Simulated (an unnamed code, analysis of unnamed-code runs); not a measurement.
# Li6MgBr8 (Fm-3m): V_Br (site 2), q = 0

Aim: the structure, spin and electronic states of V_Br (site 2) in Li6MgBr8 (Fm-3m) with charge 0. The model is a cell of 60 host atoms with 1 Br taken out.

Main program and level: unnamed code; plane-wave PAW DFT, LDA; relaxation and single points of a defect supercell.

## 1. The structure

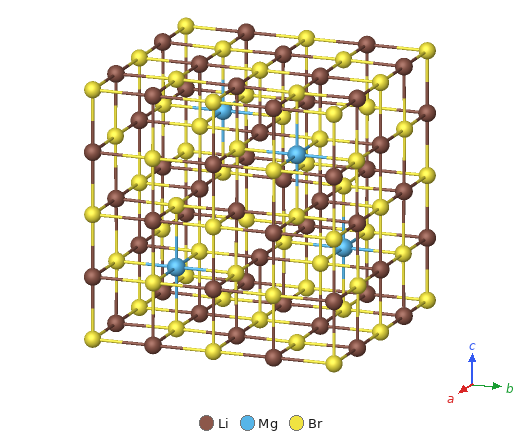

Start, viewed slightly off an axis; lithium brown, magnesium blue, bromine yellow. Some periodic images of atoms are drawn too.

The cell holds 59 atoms: 24 Li, 4 Mg and 31 Br. Cell: a = 10.635 Å, b = 10.635 Å, c = 10.635 Å, α = 90.0°, β = 90.0°, γ = 90.0°. It derives from Li6MgBr8 (space group Fm-3m). Nearest the centre at fractional (0.250, 0.250, 0.750): Li2 at 2.66 Å, Li7 at 2.66 Å, Li13 at 2.66 Å, Li9 at 2.66 Å, Li21 at 2.66 Å, Li17 at 2.66 Å, Br54 at 3.76 Å, Br48 at 3.76 Å.

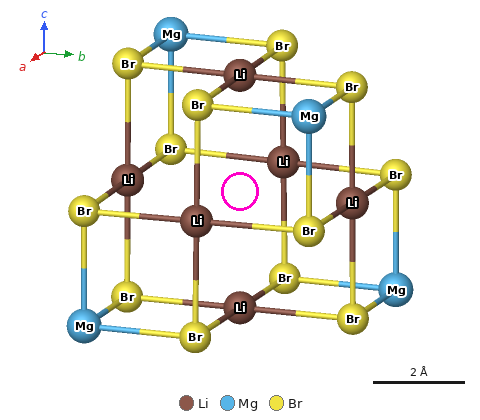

The atoms within 5 Å of the centre. A ring marks the centre wherever it is empty.

Screening for the image-charge correction: ε∞ = 3.52, ε0 = 11.03, from a response run on this crystal (DFPT, PBEsol) at that run's own cell.

The cell's shortest repeat is 10.6 Å.

The total moment is held at 1 μB.

## 2. Relaxing the atoms, LDA

Each atom starts 0.08 Å or so off its site in a random direction: a symmetric start keeps its symmetry, and would miss off-centre moves and Jahn–Teller distortions. Forces are taken at the zone centre alone. The electron count is odd, so at least one spin is unpaired; this run locks the moment at 1 μB.

Input file q0_M1.relax_smeared/input.yaml:

```yaml
crystal:
  lattice:
    - [10.63463671, 0.0, 0.0]
    - [0.0, 10.63463671, 0.0]
    - [0.0, 0.0, 10.63463671]
  atoms:
    - { symbol: Li, position: [0.25, 0.0, 0.25] }
    - { symbol: Li, position: [0.25, 0.5, 0.75] }
    - { symbol: Li, position: [0.75, 0.0, 0.75] }
    - { symbol: Li, position: [0.75, 0.5, 0.25] }
    - { symbol: Li, position: [0.0, 0.25, 0.25] }
    - { symbol: Li, position: [0.0, 0.75, 0.75] }
    - { symbol: Li, position: [0.5, 0.25, 0.75] }
    - { symbol: Li, position: [0.5, 0.75, 0.25] }
    - { symbol: Li, position: [0.0, 0.25, 0.75] }
    - { symbol: Li, position: [0.0, 0.75, 0.25] }
    - { symbol: Li, position: [0.5, 0.25, 0.25] }
    - { symbol: Li, position: [0.5, 0.75, 0.75] }
    - { symbol: Li, position: [0.25, 0.0, 0.75] }
    - { symbol: Li, position: [0.25, 0.5, 0.25] }
    - { symbol: Li, position: [0.75, 0.0, 0.25] }
    - { symbol: Li, position: [0.75, 0.5, 0.75] }
    - { symbol: Li, position: [0.25, 0.25, 0.0] }
    - { symbol: Li, position: [0.25, 0.75, 0.5] }
    - { symbol: Li, position: [0.75, 0.25, 0.5] }
    - { symbol: Li, position: [0.75, 0.75, 0.0] }
    - { symbol: Li, position: [0.25, 0.25, 0.5] }
    - { symbol: Li, position: [0.25, 0.75, 0.0] }
    - { symbol: Li, position: [0.75, 0.25, 0.0] }
    - { symbol: Li, position: [0.75, 0.75, 0.5] }
    - { symbol: Mg, position: [0.0, 0.0, 0.0] }
    - { symbol: Mg, position: [0.0, 0.5, 0.5] }
    - { symbol: Mg, position: [0.5, 0.0, 0.5] }
    - { symbol: Mg, position: [0.5, 0.5, 0.0] }
    - { symbol: Br, position: [0.25, 0.25, 0.25] }
    - { symbol: Br, position: [0.25, 0.75, 0.75] }
    - { symbol: Br, position: [0.75, 0.25, 0.75] }
    - { symbol: Br, position: [0.75, 0.75, 0.25] }
    - { symbol: Br, position: [0.25, 0.25, 0.75] }
    - { symbol: Br, position: [0.25, 0.75, 0.25] }
    - { symbol: Br, position: [0.75, 0.25, 0.25] }
    - { symbol: Br, position: [0.75, 0.75, 0.75] }
    - { symbol: Br, position: [0.0, 0.2470069, 0.0] }
    - { symbol: Br, position: [0.0, 0.7470069, 0.5] }
    - { symbol: Br, position: [0.5, 0.2470069, 0.5] }
    - { symbol: Br, position: [0.5, 0.7470069, 0.0] }
    - { symbol: Br, position: [0.2529931, 0.0, 0.5] }
    - { symbol: Br, position: [0.2529931, 0.5, 0.0] }
    - { symbol: Br, position: [0.7529931, 0.0, 0.0] }
    - { symbol: Br, position: [0.7529931, 0.5, 0.5] }
    - { symbol: Br, position: [0.2470069, 0.0, 0.0] }
    - { symbol: Br, position: [0.2470069, 0.5, 0.5] }
    - { symbol: Br, position: [0.7470069, 0.0, 0.5] }
    - { symbol: Br, position: [0.7470069, 0.5, 0.0] }
    - { symbol: Br, position: [0.0, 0.0, 0.7529931] }
    - { symbol: Br, position: [0.0, 0.5, 0.2529931] }
    - { symbol: Br, position: [0.5, 0.0, 0.2529931] }
    - { symbol: Br, position: [0.5, 0.5, 0.7529931] }
    - { symbol: Br, position: [0.0, 0.0, 0.2470069] }
    - { symbol: Br, position: [0.0, 0.5, 0.7470069] }
    - { symbol: Br, position: [0.5, 0.0, 0.7470069] }
    - { symbol: Br, position: [0.5, 0.5, 0.2470069] }
    - { symbol: Br, position: [0.0, 0.2529931, 0.5] }
    - { symbol: Br, position: [0.0, 0.7529931, 0.0] }
    - { symbol: Br, position: [0.5, 0.2529931, 0.0] }
    - { symbol: Br, position: [0.5, 0.7529931, 0.5] }
  supercell: [1, 1, 1]
  defects: [{ vacancy: 32 }]
basis:
  ecutwfc: 420
  xc_grid: 2
hamiltonian:
  xc: lda
kpoints:
  mp_grid: { grid: [1, 1, 1] }
magnetization:
  spin_polarized: true
  initial_magnetization: 1
  spin_locking: { lock_magnetization: hard }
scf:
  occupations: { method: fermi_dirac, width: 0.01 }
  max_iter: 60
output:
  forces: true
  charged_corrections: { epsilon: 3.52, static_epsilon: 11.03 }
relax:
  f_tol: 0.01
  max_steps: 80
  random_displacement: { amplitude: 0.08, seed: 8 }
checkpoint:
  write: "../q0_M1.relax_smeared.run"
  compress: false
  write_wavefunctions: true
  write_every: 100000
```

On the command line:

```bash
$ dft run input.yaml --threads 4 --pin off --max-ram 7536MiB --backend cpu --events-out ev --progress --plain --runs-dir out
```

Numbers of over 12 decimals in the logs are rounded to 6 here.

The program printed:

```text
[... repeated set-up lines and file paths are left out, and long positions are rounded to six places ...]
Engine: dft, aarch64-unknown-linux-gnu
Pseudopotentials: kind: paw
Pseudopotential: Li, paw, valence charge 3, recommended cutoff 420 eV (normal), Li.paw
Pseudopotential: Mg, paw, valence charge 10, recommended cutoff 420 eV (normal), Mg.paw
Pseudopotential: Br, paw, valence charge 7, recommended cutoff 420 eV (normal), Br.paw
Functional definition: SPW92
  exchange = slater_x
  correlation = pw_c
Crystal: 59 atoms, lattice volume = 1202.730 Å³
Basis set: ecut = 420 eV, 23583 PW (Γ), exchange–correlation on 144×144×144 points (8 copies of the dense FFT grid, shifted against one another)
Bands: 224, of which v1, the nominal top of the filled ones, is band 165 counted from 1 (164 counted from 0)
Symmetry: 1 space group operations
k-points: 1
Non-local potential: Li, projectors of the file, l = 0: 3, l = 1: 2, l = 2: 1
Non-local potential: Mg, projectors of the file, l = 0: 3, l = 1: 2, l = 2: 1
Non-local potential: Br, projectors of the file, l = 0: 2, l = 1: 2, l = 2: 2
PAW form: soft (Blöchl's): semilocal exchange-correlation on the pseudo side does not see the compensation charge
PAW frozen core: Mg, regenerated for the run's functional, and the local potential with it (the file was generated under x = pbe(κ = 0.804, μ = 0.219515), c = pbe(β = 0.066725))
PAW frozen core: Br, regenerated for the run's functional, and the local potential with it (the file was generated under x = pbe(κ = 0.804, μ = 0.219515), c = pbe(β = 0.066725))
PAW one-centre angular grid: Li, 110 points (default); XC on 64 Gauss nodes
PAW one-centre angular grid: Mg, 110 points (default); XC on 64 Gauss nodes
PAW one-centre angular grid: Br, 110 points (default); XC on 64 Gauss nodes
Initial density: superposition of atomic densities (chi_scale 0.1, normalization cell, long waves kept (reshape's long-wave potential 0.19 eV rms))
Starting moments: Σ|m| = 1 μB on 59 of 59 sites
Initial wavefunctions: pseudopotential atomic-orbital guess
Functional: x = slater, c = lda
SCF iter   1: F=—  HF=-96052.348010 eV  |F-HF|=—  |Δ(HF+E_count)|=         —  Δρ=1.82e-2 (↑1.67e-2 ↓1.82e-2)  dr2=2.30e1  dr2_m=4.02e-2  M=1.000 μB ∫|m|=1.006 μB  β_m=0.30  ethr=3.10e-3  ⟨swp⟩=7.0  Hψ=2042  notcnv=0  defer=94
preconditioner: auto → Resta (q_TF=auto, 2.198 Å⁻¹)  ε∞=3.8  [insulator: Δε(μ)=1.154 eV  Ē_g=8.773 eV  σ=0.010 eV  W_gap=1.00  n_scr=202 (ndim 8)  ℏωp=14.6 eV  f_vac=0.001  D(μ)=0.00/eV (n_scr^D=0)  ε∞_Penn≈3.8]
spin=Collinear: Resta preconditioning applied to the charge; magnetization (m = ρ↑ − ρ↓) channel mixes plain (no charge-response kernel on spin).
SCF iter   2: F=—  HF=-96047.890884 eV  |F-HF|=—  |Δ(HF+E_count)|=    4.46e0  Δρ=1.22e-2 (↑1.11e-2 ↓1.22e-2)  dr2=9.87e0  dr2_m=2.09e-2  M=1.000 μB ∫|m|=1.007 μB  β_m=0.58  ethr=3.10e-3  ⟨swp⟩=3.0  Hψ=848  notcnv=0  defer=108
SCF iter   3: F=—  HF=-96044.633274 eV  |F-HF|=—  |Δ(HF+E_count)|=    3.26e0  Δρ=2.24e-3 (↑2.12e-3 ↓2.24e-3)  dr2=3.45e-1  dr2_m=4.15e-4  M=1.000 μB ∫|m|=1.019 μB  β_m=0.78  ethr=3.00e-3  ⟨swp⟩=3.5  Hψ=686  notcnv=0  defer=108
SCF iter   4: F=—  HF=-96044.518902 eV  |F-HF|=—  |Δ(HF+E_count)|=   1.14e-1  Δρ=4.30e-4 (↑4.12e-4 ↓4.30e-4)  dr2=1.22e-2  dr2_m=1.25e-5  M=1.000 μB ∫|m|=1.023 μB  β_m=0.87  ethr=1.05e-4  ⟨swp⟩=3.0  Hψ=867  notcnv=0  defer=108
SCF iter   5: F=—  HF=-96044.521599 eV  |F-HF|=—  |Δ(HF+E_count)|=   2.70e-3  Δρ=1.05e-4 (↑9.92e-5 ↓1.05e-4)  dr2=1.11e-3  dr2_m=1.95e-6  M=1.000 μB ∫|m|=1.022 μB  β_m=0.93  ethr=3.72e-6  ⟨swp⟩=3.5  Hψ=690  notcnv=0  defer=108
SCF iter   6: F=—  HF=-96044.522467 eV  |F-HF|=—  |Δ(HF+E_count)|=   8.68e-4  Δρ=3.03e-5 (↑2.95e-5 ↓3.03e-5)  dr2=8.37e-5  dr2_m=1.37e-7  M=1.000 μB ∫|m|=1.022 μB  β_m=0.95  ethr=3.36e-7  ⟨swp⟩=2.0  Hψ=726  notcnv=0  defer=108
SCF iter   7: F=—  HF=-96044.522459 eV  |F-HF|=—  |Δ(HF+E_count)|=   8.03e-6  Δρ=7.62e-6 (↑7.62e-6 ↓7.53e-6)  dr2=4.65e-6  dr2_m=2.34e-9  M=1.000 μB ∫|m|=1.022 μB  β_m=0.97  ethr=2.54e-8  ⟨swp⟩=2.0  Hψ=669  notcnv=0  defer=108
SCF iter   8: F=-96044.522459 eV  HF=-96044.522459 eV  |F-HF|=8.69e-8  |Δ(HF+E_count)|=   2.55e-7  Δρ=2.23e-6 (↑2.23e-6 ↓2.20e-6)  dr2=3.61e-7  dr2_m=1.44e-10  M=1.000 μB ∫|m|=1.022 μB  ethr=7.60e-10  ⟨swp⟩=4.0  Hψ=1301  notcnv=0
SCF 1 converged in 8 iterations: F = -96044.522459 eV  dr2 = 3.61e-7
  greatest PAW one-centre occupation: 1.000 electrons in one spin orbital (limit 2), on the Mg atom at site 24 (counted from 0), in its partial waves of l = 0
relax step   1: F+E_penalty+E_count = -96044.52245902 eV  Δ(F+E_penalty+E_count) = +0.000e0 eV  max|allowed force component| = 5.563e-1 eV/Å  Δτ_max = 0.0000 Å  (8 SCF iters, dr2 threshold 2.50e-6 eV, accepted)
[... the SCF cycles and remarks between the steps are left out from here to the last step ...]
relax step   2: F+E_penalty+E_count = -96044.80104746 eV  Δ(F+E_penalty+E_count) = -2.786e-1 eV  max|allowed force component| = 2.652e-1 eV/Å  Δτ_max = 0.1918 Å  (6 SCF iters, dr2 threshold 1.93e-5 eV, accepted)
relax step   3: F+E_penalty+E_count = -96045.03691236 eV  Δ(F+E_penalty+E_count) = -2.359e-1 eV  max|allowed force component| = 1.496e-2 eV/Å  Δτ_max = 0.1434 Å  (6 SCF iters, dr2 threshold 4.39e-6 eV, accepted)
SCF iter   1: F=—  HF=-96045.038370 eV  |F-HF|=—  |Δ(HF+E_count)|=         —  Δρ=3.17e-4 (↑2.75e-4 ↓3.17e-4)  dr2=3.64e-3  dr2_m=1.36e-5  M=1.000 μB ∫|m|=1.023 μB  β_m=0.30  ethr=1.01e-5  ⟨swp⟩=7.0  Hψ=1298  notcnv=0  defer=108
SCF iter   2: F=—  HF=-96045.037861 eV  |F-HF|=—  |Δ(HF+E_count)|=   5.09e-4  Δρ=2.23e-4 (↑1.93e-4 ↓2.23e-4)  dr2=1.77e-3  dr2_m=7.04e-6  M=1.000 μB ∫|m|=1.023 μB  β_m=0.65  ethr=1.11e-6  ⟨swp⟩=1.0  Hψ=516  notcnv=0  defer=108
SCF iter   3: F=—  HF=-96045.037425 eV  |F-HF|=—  |Δ(HF+E_count)|=   4.36e-4  Δρ=1.90e-5 (↑1.79e-5 ↓1.90e-5)  dr2=2.12e-5  dr2_m=2.39e-8  M=1.000 μB ∫|m|=1.023 μB  β_m=0.80  ethr=5.39e-7  ⟨swp⟩=2.0  Hψ=632  notcnv=0  defer=108
SCF iter   4: F=—  HF=-96045.038285 eV  |F-HF|=—  |Δ(HF+E_count)|=   8.60e-4  Δρ=4.89e-6 (↑4.30e-6 ↓4.89e-6)  dr2=7.77e-7  dr2_m=7.17e-9  M=1.000 μB ∫|m|=1.023 μB  β_m=0.90  ethr=6.45e-9  ⟨swp⟩=2.0  Hψ=592  notcnv=0  defer=108
iter 5 did not close the SCF: its close was put off for a magnetic moment that had not settled (scf_convergence_deferred on its scf_iter line)
SCF iter   5: F=-96045.038285 eV  HF=-96045.038285 eV  |F-HF|=1.37e-9  |Δ(HF+E_count)|=   2.72e-7  Δρ=8.32e-7 (↑6.79e-7 ↓8.32e-7)  dr2=2.49e-8  dr2_m=5.23e-10  M=1.000 μB ∫|m|=1.023 μB  β_m=0.93  ethr=3.04e-11  ⟨swp⟩=5.0  Hψ=1389  notcnv=0
SCF iter   6: F=-96045.038285 eV  HF=-96045.038285 eV  |F-HF|=1.16e-10  |Δ(HF+E_count)|=   6.78e-9  Δρ=1.59e-7 (↑1.51e-7 ↓1.59e-7)  dr2=1.21e-9  dr2_m=1.28e-11  M=1.000 μB ∫|m|=1.023 μB  ethr=7.58e-12  ⟨swp⟩=1.0  Hψ=1123  notcnv=0
SCF 4 converged in 6 iterations: F = -96045.038285 eV  dr2 = 1.21e-9
relax step   4: F+E_penalty+E_count = -96045.03828536 eV  Δ(F+E_penalty+E_count) = -1.373e-3 eV  max|allowed force component| = 1.554e-3 eV/Å  Δτ_max = 0.0190 Å  (6 SCF iters, accepted)
NSCF: frozen V_eff on 1 k-points
the band table was solved once a step of the walk had ended and its energy, with any forces and stress, was formed, with the checks that follow a solve (2316 applications of the Hamiltonian). They found nothing against the state; [...]
SCF converged after 6 iterations
Stability checked in part: among states of this total moment the steps that led to this state did not find it unstable. No probe was made; neither looks for a lower state of another moment (fixed_total_moment; see scf.lower_state_search)
Magnetization: 1.0000 μB (165.0000 up, 164.0000 down)
Absolute magnetization: 1.0242 μB (∫|ρ↑−ρ↓|, with the PAW one-centre terms)
Spin contamination: 0.0009 ħ² per cell (⟨S²⟩ above its minimum at these occupations)
Per-site moments (μB) at R_I (Å): [(0.00235123, 1.094273), (0.023093, 1.088986), (0.00234992, 1.094103), [... 56 left out ...]
Free energy (F): -96045.038285 eV
Harris-Foulkes:  -96045.038285 eV  (|F-HF|=1.16e-10)
Internal energy: -96045.038285 eV  (E = F + TS)
E sigma→0 (E₀):  -96045.038285 eV
Fermi energy:    6.465121 (↑ 6.732417, ↓ 4.678111) eV
--- Per-component energies (eV) ---
  E_band       = -3904.212441
  E_kinetic    = 5026.189821
  E_local      = -16882.289682  (includes V_loc(G=0)·N_el)
  E_nonlocal   = 1824.416594
  E_hartree    = 5336.831917
  E_xc         = -8504.767554
  E_vxc        = -3778.498544  (∫ρ·V_xc dr)
  E_paw        = -68511.060438  (= ΣΔE_a)
  E_vpaw       = -767.695454  (= ΣTr[D̂ρ^β])
  E_aug_tail   = 0.000398  (compensation charges beyond the density's cutoff)
  E_ewald      = -14341.363109
  E_core_change = 7.003768  (= ΣΔE_core)
  E_smearing   = -0.000000  (= −TS)
  E_closure    = 0.000000  (closes the sum)
  Σ components = -96045.038285   (vs F -96045.038285, Δ=0.00e0)
--- Forces (eV/Å), atoms counted from 1 ---
  atom   1  Li     0.00021342     0.00063790     0.00040907
  atom   2  Li    -0.00035807     0.00091490     0.00045691
  [... 4 atoms left out ...]
  atom   7  Li    -0.00129142     0.00049603     0.00056076
  [... 1 atom left out ...]
  atom   9  Li    -0.00147006     0.00010391    -0.00025173
  [... 3 atoms left out ...]
  atom  13  Li    -0.00026557     0.00063610    -0.00004725
  [... 3 atoms left out ...]
  atom  17  Li    -0.00013647     0.00002483    -0.00076039
  [... 3 atoms left out ...]
  atom  21  Li     0.00068052    -0.00032175    -0.00034556
  [... 14 atoms left out ...]
  atom  36  Br    -0.00002180    -0.00065844    -0.00000131
  [... 3 atoms left out ...]
  atom  40  Br     0.00019800    -0.00016572     0.00005211
  [... 7 atoms left out ...]
  atom  48  Br    -0.00012473     0.00000789     0.00042019
  [... 5 atoms left out ...]
  atom  54  Br     0.00034037     0.00017791     0.00002977
  [... 5 atoms left out ...]
  max |Σ_I F_I| component: 7.91e-6 eV/Å
--- Band table (eV) ---
  k-point 0 ↑: bands = ["-70.7790", "-70.7790", "-70.7789", "-70.7788", [... 216 left out ...] "11.1617", "11.1622", "11.2485", "11.3222"]
  k-point 0 ↓: bands = ["-70.7790", "-70.7789", "-70.7788", "-70.7787", [... 216 left out ...] "11.1975", "11.1980", "11.2572", "11.3311"]
--- Relaxed structure (4 steps of the walk, 4 accepted, 0 SCFs on fresh bases) ---
  F+E_penalty+E_count = -96045.03828536 eV   max|allowed force component| = 1.554e-3 eV/Å
  atoms:
    - { symbol: Li, position: [0.249131, 0.001201, 0.249644] }
    - { symbol: Li, position: [0.249314, 0.499707, 0.749612] }
    [... 4 atoms left out ...]
    - { symbol: Li, position: [0.498762, 0.250538, 0.749642] }
    [... 1 atom left out ...]
    - { symbol: Li, position: [0.000230, 0.250620, 0.749725] }
    [... 3 atoms left out ...]
    - { symbol: Li, position: [0.249265, 0.001181, 0.749681] }
    [... 3 atoms left out ...]
    - { symbol: Li, position: [0.249174, 0.250645, -0.000897] }
    [... 3 atoms left out ...]
    - { symbol: Li, position: [0.249073, 0.250665, 0.500487] }
    [... 14 atoms left out ...]
    - { symbol: Br, position: [0.000928, 0.247991, -0.002039] }
    [... 3 atoms left out ...]
    - { symbol: Br, position: [0.251828, 0.002398, 0.501431] }
    [... 7 atoms left out ...]
    - { symbol: Br, position: [0.000991, 0.002369, 0.752334] }
    [... 5 atoms left out ...]
    - { symbol: Br, position: [0.497457, 0.002352, 0.747008] }
    [... 5 atoms left out ...]
```

Run time: 38 s. Hardware: 4 threads of Arm Neoverse V2, shared host; peak memory 1.6 GiB.

Relaxation path:

```
step  energy less that of the first step (eV)  largest force component (eV/Å)
   1                                   0.0000                          0.5563
   2                                  -0.2786                          0.2652
   3                                  -0.5145                          0.0150
   4                                  -0.5158                          0.0016
```

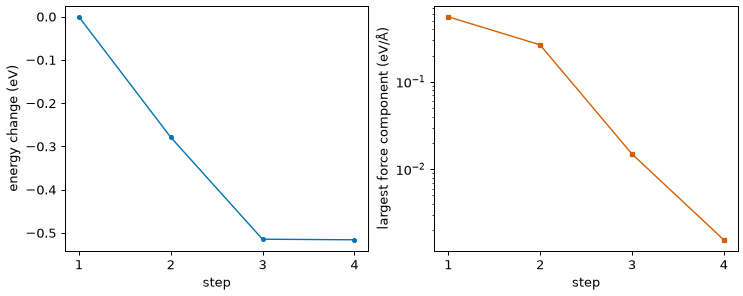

Energy and largest force along the relaxation.

The atoms that moved most (Å, from the sites as typed, ahead of the random displacement, the mean shift of all atoms taken out):

```
atom      dx      dy      dz  length
Br58  -0.019  -0.003  -0.019   0.027
Br38  -0.019   0.004   0.018   0.027
Br48   0.019   0.019  -0.004   0.027
Br44   0.003   0.019  -0.019   0.027
Br53   0.019  -0.018   0.003   0.027
Br41  -0.003  -0.018  -0.019   0.027
Br40  -0.004   0.019   0.018   0.027
Br36   0.018   0.004  -0.018   0.026
```

The largest force component ends at 0.0016 eV/Å, within the tolerance of 0.01 eV/Å. The energy fell by 0.52 eV, counted from the randomly displaced start.

The atoms nearest to the centre after the run:

| atom | distance (Å) |
| --- | --- |
| Li7 | 2.646 |
| Li13 | 2.646 |
| Li17 | 2.649 |
| Li21 | 2.654 |
| Li2 | 2.656 |
| Li9 | 2.656 |
| Br54 | 3.723 |
| Br58 | 3.725 |
| Br44 | 3.726 |
| Br38 | 3.730 |
| Br40 | 3.731 |
| Br51 | 3.733 |
| Br48 | 3.735 |
| Br41 | 3.736 |
| Br36 | 3.738 |
| Br45 | 3.742 |

(Continued in part 2 of 2.)

[Logs are printed without paths, hosts, clocks, repeated set-up lines and the standing remarks that a program may print on its own settings, such as how far it seeks lower states.]

[Hosts, paths, dates, database ids (printed as entryN), source tags and the programs' standing remarks are cut or masked in the printed files.]

[A defect's name tells the site on which it was built; relaxed atoms can leave that site.]

[For some hosts the program warned that the k-mesh of the response run may be too coarse for force constants and the static dielectric constant; such warnings are not shown here.]
